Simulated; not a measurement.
**Run report: B$_{2}$SiH$_{5}$S (charge +1), single-point calculation**

The run: single-point calculation of B$_{2}$SiH$_{5}$S, charge +1. Method and program: RKS B3LYP-D4/def2-TZVPP.

The geometry comes from this level: PBE0-D4/def2-TZVP.

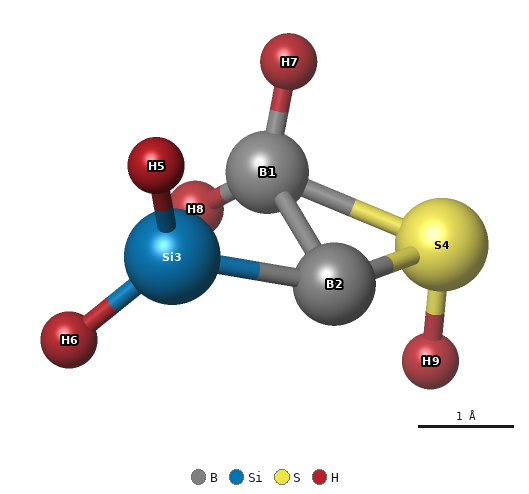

Figure 1. The structure as given in the input (ball-and-stick view, seen at a tilt; atoms are numbered from 1 in the order of the input). Bond lengths as drawn: B–B 1.81 Å, B–H 1.20 Å, B–S 1.78 to 1.99 Å, B–Si 1.85 Å, H–S 1.36 Å and H–Si 1.47 Å.

**Input**
```yaml
crystal:
  periodic: [false, false, false]
  atoms:
    - {symbol: B, position_ang: [0.449701, -0.727396, -0.016434]}
    - {symbol: B, position_ang: [-0.245765, 0.745375, 0.775037]}
    - {symbol: Si, position_ang: [-0.189929, 1.214683, -1.013943]}
    - {symbol: S, position_ang: [0.095958, -0.553729, 1.936435]}
    - {symbol: H, position_ang: [0.935001, 2.036655, -1.487905]}
    - {symbol: H, position_ang: [-1.363111, 0.922653, -1.851397]}
    - {symbol: H, position_ang: [1.638305, -0.849577, -0.042076]}
    - {symbol: H, position_ang: [-0.275267, -1.485882, -0.588487]}
    - {symbol: H, position_ang: [-1.223011, -0.822201, 2.124074]}
basis:
  gaussian: {orbitals: def2-TZVPP}
total_charge: 1
hamiltonian: {xc: {name: B3LYP}, dispersion: d4}
```

Run as:
```bash
dft run in.yaml --threads 2 --pin off --events-out ev --progress --plain --max-ram 4352MiB
```

**Log**
```
Functional definition: B3LYP
  name "B3LYP"
  cite "Stephens, Devlin, Chabalowski & Frisch, J. Phys. Chem. 98, 11623 (1994) doi:10.1021/j100096a001"
  cite "Becke, Phys. Rev. A 38, 3098 (1988) doi:10.1103/PhysRevA.38.3098"
  cite "Lee, Yang & Parr, Phys. Rev. B 37, 785 (1988) doi:10.1103/PhysRevB.37.785"
  cite "Vosko, Wilk & Nusair, Can. J. Phys. 58, 1200 (1980) doi:10.1139/p80-159"
  parameter a0 = 0.2
  parameter ax = 0.72
  parameter ac = 0.81
  exchange = (1 - a0 - ax)*slater_x + ax*b88_x + a0*exact_x
  correlation = (1 - ac)*vwn_rpa_c + ac*lyp_c
1220 factors; their error is unknown
mean field evaluation 1: about -20131.0371 eV, gradient 5.4e1 eV
mean field evaluation 2: about -20122.7302 eV, gradient 7.3e1 eV
mean field evaluation 4: about -20139.6439 eV, gradient 6.1e0 eV
mean field evaluation 8: about -20139.7614 eV, gradient 2.1e-1 eV
mean field evaluation 16: about -20139.7730 eV, gradient 9.7e-5 eV
mean field -20139.77301235 eV, -740.1230069756 hartree, gradient 2.8e-5 eV, S^2 0.000000; 0 other end points of the search recorded, 0 dependent functions left out
reference -20139.77329450 eV, -740.1230173441 hartree; 22, 22 occupied and 194, 194 virtual orbitals, 1220 factors
Total energy: -20140.08810482 eV, -740.1345864100 hartree
```

**Results in brief**

```json
{"quantity": "outcome", "value": "converged"}
{"quantity": "total energy", "value": "−20140.0881 eV"}
{"quantity": "mean-field energy", "value": "−20139.7733 eV"}
{"quantity": "dispersion energy", "value": "−0.3148 eV"}
{"quantity": "SCF solution under orbital rotations", "value": "stable"}
{"quantity": "hardware", "value": "2 threads of Intel Xeon @ 2.50GHz, 11 GiB of memory available, shared host"}
{"quantity": "wall time", "value": "4 s (CPU time 7.7 s)"}
{"quantity": "peak memory", "value": "0.39 GiB"}
```
